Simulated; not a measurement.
# Cr: alloying with Al

Program: an electronic-structure code. Level of theory: DFT PBE, scalar-relativistic, plane waves, PAW. These are calculated values, not measurements.

## (1) The structure to begin with

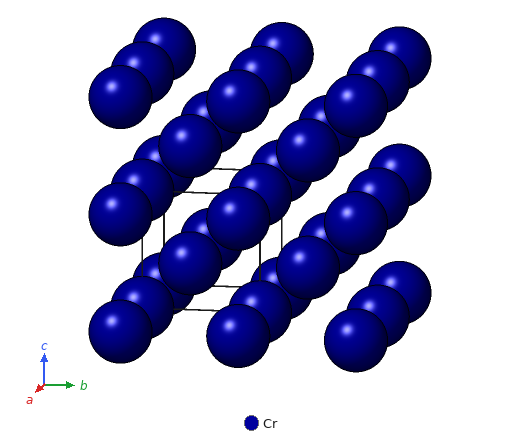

Start, viewed slightly off an axis; chromium blue. 2×2×2 cells are drawn. Atoms on the faces are drawn again on the opposite ones.

Structure file:

```xyz
2
Lattice="2.8658 0.0000 0.0000 0.0000 2.8658 0.0000 0.0000 0.0000 2.8658" Properties=species:S:1:pos:R:3 pbc="T T T"
Cr    0.0000    0.0000    0.0000
Cr    1.4329    1.4329    1.4329
```

It goes back to a database entry, which need not be the stable form.

It is the result of an earlier relaxation at this level (volume 11.77 Å³/atom; gap on the mesh: none (metal), site moments up to 1.0 μB).

(A quick probe on a coarse mesh, which set the mesh and smearing, is not shown.)

## (3) Rough relaxation on the coarse mesh (Al, the other end member)

File input.yaml:

```yaml
crystal:
  lattice:
    - [2.6112521782, 0.0, 0.0]
    - [0.0, 2.6112521782, 0.0]
    - [0.0, 0.0, 2.6112521782]
  atoms:
    - { symbol: Al, position: [0.0, 0.0, 0.0] }
    - { symbol: Al, position: [0.5, 0.5, 0.5] }
basis:
  ecutwfc: 420
kpoints:
  mp_grid: { grid: [8, 8, 8] }
hamiltonian:
  xc: pbe
scf:
  occupations: { method: gaussian, width: 0.1 }
output:
  forces: true
  stress: true
  eigenvalues: true
relax:
  adjacent_minimum: "off"
  f_tol: 0.05
  max_steps: 60
  cell: { stress_tol: 0.5 }
```

On the command line:

```
> dft run input.yaml --threads 1 --pin off --max-ram 2560MiB --backend cpu --events-out ev --progress --plain --runs-dir out
```

Q: Estimate wall time and peak memory on 1 thread of Intel Xeon Platinum 8259CL at 2.50GHz (Skylake/Cascade Lake), shared host.

About 6.3 s, with a peak of 0.34 GiB.
